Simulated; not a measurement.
# Relaxation around Se on the O site in BaZrO₃

Se on the O site in BaZrO₃, a crystal with space group Pm3̄m: neutral, in a supercell of 40 atoms. The atoms were relaxed with r²SCAN.

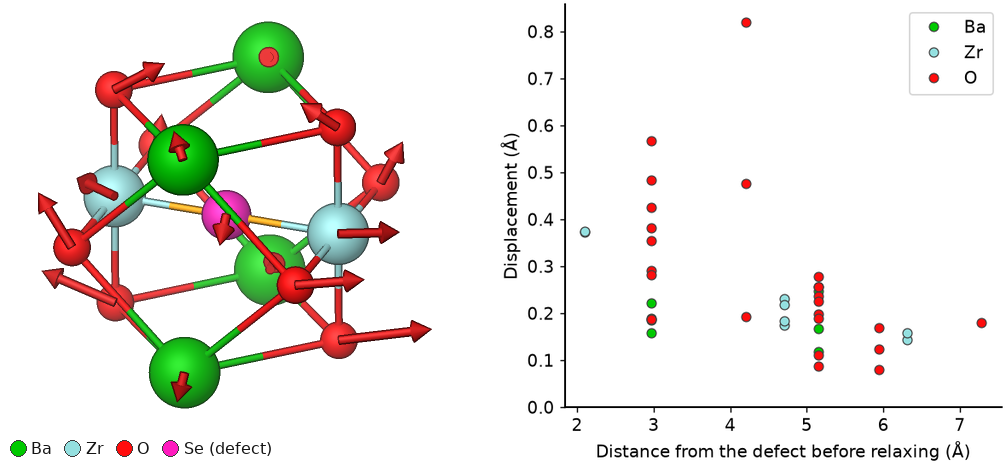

Left: the surroundings of the defect before relaxing, with arrows 3 times as long as the displacements. Right: how far each other atom moves.

The nearest neighbours of the Se atom are two Zr. Their distance from it grows from 2.10 to 2.44 Å on average. Se itself leaves the site's centre by 0.20 Å. The largest displacement of another atom is 0.82 Å; beyond 4.2 Å, half the shortest distance between a defect and its periodic image, no atom moves by more than 0.28 Å.

Cost of the run (relaxation of atoms, r2SCAN, Ba8Zr8SeO23, 40 atoms, k-mesh 1×1×1, cutoff 500 eV): 72 s of wall time on 4 threads of Arm Neoverse V2, shared host.
